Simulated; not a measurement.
GaH$_{3}$: single-point calculation

The run: single-point calculation of GaH$_{3}$. Method and program: RKS r2SCAN-D4/def2-TZVPP.

The geometry comes from this level: PBE0-D4/def2-TZVP.

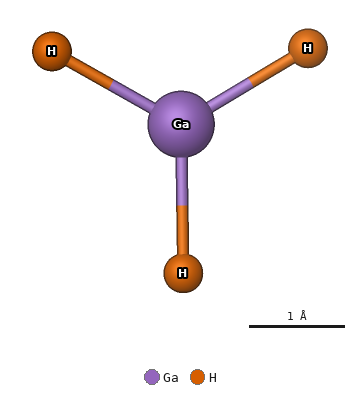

Fig. 1: The input geometry (ball-and-stick view, seen on its broad side). Sticks mark near contacts. Bond lengths as drawn: Ga–H 1.57 Å.

## Results in brief

- outcome: converged
- total energy: −52425.6118 eV
- mean-field energy: −52425.6043 eV
- dispersion energy: −0.0075 eV
- SCF solution under orbital rotations: stable
- hardware: 4 threads of Arm Neoverse V2, 23 GiB of memory available, shared host
- wall time: 0.65 s (CPU time 1.6 s)
- peak memory: 0.44 GiB

## Input
```yaml
crystal:
  periodic: [false, false, false]
  atoms:
    - {symbol: Ga, position_ang: [-1.440522, 0.072549, -0.802446]}
    - {symbol: H, position_ang: [-0.984367, -1.160375, 0.052882]}
    - {symbol: H, position_ang: [-1.019445, 0.180189, -2.309391]}
    - {symbol: H, position_ang: [-2.317311, 1.197725, -0.150507]}
basis:
  gaussian: {orbitals: def2-TZVPP}
hamiltonian: {xc: r2scan, dispersion: d4}
```

Command:
```bash
dft run in.yaml --threads 4 --pin off --events-out ev --progress --plain --max-ram 9574MiB
```

## Output
```
Functional definition: r2SCAN
  name "r2SCAN"
  cite "Furness, Kaplan, Ning, Perdew & Sun, J. Phys. Chem. Lett. 11, 8208 (2020) doi:10.1021/acs.jpclett.0c02405"
  cite "Furness, Kaplan, Ning, Perdew & Sun, J. Phys. Chem. Lett. 11, 9248 (2020) doi:10.1021/acs.jpclett.0c03077"
  parent r2scan
  parameter k0 = 0.174
  parameter k1 = 0.065
  parameter a1 = 4.9479
  exchange = r2scan_x(k0 = k0, k1 = k1, a1 = a1)
  correlation = r2scan_c
545 factors; their error is unknown
mean field evaluation 1: about -52424.7116 eV, gradient 2.7e1 eV
mean field evaluation 2: about -52424.5097 eV, gradient 3.8e1 eV
mean field evaluation 4: about -52425.6201 eV, gradient 2.4e-1 eV
mean field evaluation 8: about -52425.6043 eV, gradient 7.2e-4 eV
mean field -52425.60429234 eV, -1926.6054223926 hartree, gradient 2.2e-5 eV, S^2 0.000000; 0 other end points of the search recorded, 0 dependent functions left out
reference -52425.60430324 eV, -1926.6054227933 hartree; 17, 17 occupied and 73, 73 virtual orbitals, 545 factors
Total energy: -52425.61175748 eV, -1926.6056967316 hartree
```
